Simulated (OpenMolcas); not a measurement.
# Multiconfigurational calculation for Tm²⁺

Tm²⁺, among 8 point charges of −1 e at 2.74 Å, hexagonal bipyramid (D6h), axial distortion 0.92, whose field is part of the energies. Computed at this level: state-averaged SS-CASPT2, IPEA shift 0.25, imaginary shift 0.1 hartree, closed shells 5s 5p correlated, active space 13 electrons in the shell 4f, basis ANO-RCC-VDZP, DKH2 scalar Hamiltonian, spin-orbit coupling by RASSI with atomic mean-field integrals (OpenMolcas).

**Input**
```
&GATEWAY
Coord
1

Tm 0.0 0.0 0.0
Basis=ANO-RCC-VDZP
Group=XYZ
NoMove
AngMom=0.0 0.0 0.0
AMFI
XField
4 Angstrom 0
2.740000 0.000000 0.000000 -1.000000
1.370000 2.372910 0.000000 -1.000000
1.370000 -2.372910 0.000000 -1.000000
0.000000 0.000000 2.520800 -1.000000
&SEWARD
&RASSCF
FileOrb=start.orb
Symmetry=2
Spin=2
nActEl=13 0 0
Inactive=15 12
Ras2=0 7
CIRoot=7 7 1
SDav=7
CIMx=300
Iter=120 100
PrWF=0.3
OrbListing=Nothing
MaxOrb=0
>>> COPY $Project.JobIph JOB001
&RASSI
NrOfJobIphs=1 7
1 2 3 4 5 6 7
IphNames
JOB001
EJob
SpinOrbit
DIPRint=1.0
SOCoupling=1000.0
Subsets=2
Property=9
'ANGMOM' 1 'ANGMOM' 2 'ANGMOM' 3 'MLTPL  1' 1 'MLTPL  1' 2 'MLTPL  1' 3
'AMFI' 1 'AMFI' 2 'AMFI' 3
SOProperty=3
'ANGMOM' 1 'ANGMOM' 2 'ANGMOM' 3
>>> COPY JOB001 $Project.JobIph
&CASPT2
Multistate=7 1 2 3 4 5 6 7
NoMult
Frozen=14 9
IPEA=0.25
Imaginary=0.1
MaxIter=60
WThr=0.0 0.3 0.05
PrWF=0.5
NoMix
```

The file start.orb holds starting orbitals from an earlier step. A driver script formed the levels outside the program, from RASSI's spin-orbit matrix and the CASPT2 energies (for multi-state variants, the effective Hamiltonian), averaged over the components of each term or state. The log and the time are those of the CASPT2 step.

**Log (extracts)**
```
--- CASPT2 ---
Orbital specifications:
      -----------------------

      Symmetry species                           1   2
                                                ag  au
      Frozen orbitals                           14   9
      Inactive orbitals                          1   3
      Active orbitals                            0   7
      Secondary orbitals                        21  13
      Deleted orbitals                           0   0
      Number of basis functions                 36  32
Type of calculation                        SS-CASPT2
      Fock operator                              state-specific
      IPEA shift                                 0.25
      Real shift                                 0.00
      Imaginary shift                            0.10
      The input orbitals will be transformed to quasi-canonical
Reference energy:      -13557.2566357008
      E2 (Non-variational):      -1.0165092321
      Shift correction:          -0.0003252172
      E2 (Variational):          -1.0168344494
      Total energy:          -13558.2734701502
      Residual norm:              0.0000000566
      Reference weight:           0.86285
      Contributions to the CASPT2 correlation energy
      Active & Virtual Only:         -0.5626993955
      One Inactive Excited:          -0.3089602885
      Two Inactive Excited:          -0.1448495480
Reference energy:      -13557.2564403918
      E2 (Non-variational):      -1.0164516791
      Shift correction:          -0.0003252318
      E2 (Variational):          -1.0167769109
      Total energy:          -13558.2732173027
      Residual norm:              0.0000000571
      Reference weight:           0.86285
      Contributions to the CASPT2 correlation energy
      Active & Virtual Only:         -0.5626521042
      One Inactive Excited:          -0.3089493430
      Two Inactive Excited:          -0.1448502318
::    CASPT2 Root  1     Total energy: -13558.27347015
::    CASPT2 Root  2     Total energy: -13558.27321730
::    CASPT2 Root  3     Total energy: -13558.27204006
::    CASPT2 Root  4     Total energy: -13558.27183547
::    CASPT2 Root  5     Total energy: -13558.27183550
::    CASPT2 Root  6     Total energy: -13558.27125513
::    CASPT2 Root  7     Total energy: -13558.27125459
```

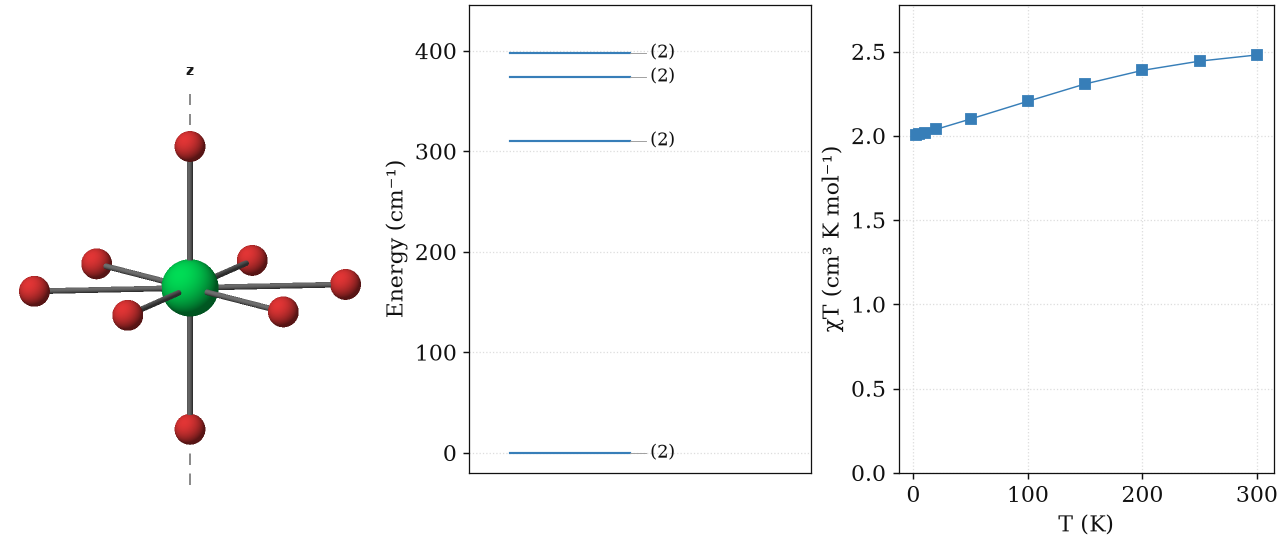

Tm²⁺ (4f¹³) among 8 point charges of −1 e at 2.74 Å, arranged as: hexagonal bipyramid (D6h), axial distortion 0.92, with its levels and susceptibility. Labels give the representation in O, Td, D4 or D3 as the site allows (double group for half-integer spin) where it could be assigned and, in brackets, the degeneracy; spin-free states, where drawn, share the zero of the spin-orbit levels. Powder susceptibility by Van Vleck's formula. The ground level is a Kramers doublet, 100 % from states of spin multiplicity 2, effective J = 3.50, with |mJ| = 7/2 the largest share (100 %). Its principal g values are 0.18, 0.18 and 7.99, easy-axis. The next level lies at 311 cm⁻¹. The lowest J multiplet spreads over 398 cm⁻¹. χT is 2.00 cm³ K mol⁻¹ at 2 K and 2.48 at 300 K, an effective moment of 4.45 μB.

**Key numbers**

- outcome: converged
- energy of the lowest spin-free term: −13558.27347 hartree
- energy of the lowest spin-orbit level: −13558.29063 hartree
- CASPT2 correlation energy: −1.0168 hartree
- largest spread among components of a term: 0.1 cm⁻¹
- lowest reference weight: 0.863
- hardware: 1 CPU thread, shared host
- wall time: 1.5 s

**Remarks**

To bear in mind: point charges have no covalency.
